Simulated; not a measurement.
# TiC: why a crystal expands when it is heated

TiC, cubic, space group Fm3̄m (No. 225). Phonons at six volumes (LDA) give the vibrational free energy that is added to the static energy. Triangles mark the minima; the curves are shifted so that they don't overlap.

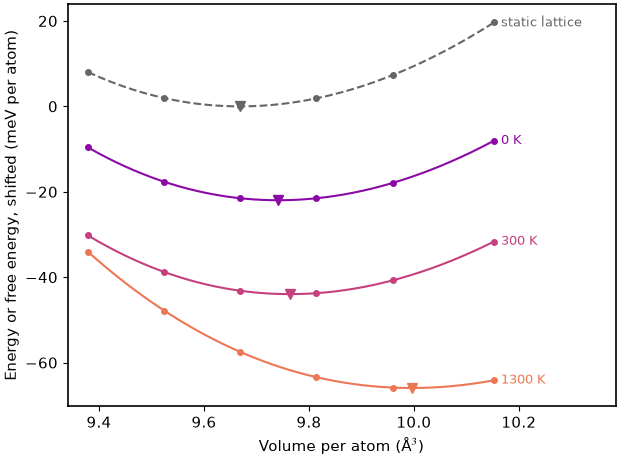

Zero-point vibrations alone move the best volume from 9.67 to 9.74 Å³ per atom, by 0.76 %. At 1300 K the minimum lies at 10.00 Å³, 2.6 % above that at 0 K. Where phonons soften on expansion, a larger volume gains entropy, and with temperature that outweighs the elastic cost.

Values given without a source come from calculations.

Measured cost: 1.7 min on 8 threads of Arm Neoverse V2, shared host (DFPT phonons, LDA, TiC, 2 atoms, k-mesh 16×16×16, cutoff 420 eV, q-mesh 4×4×4).
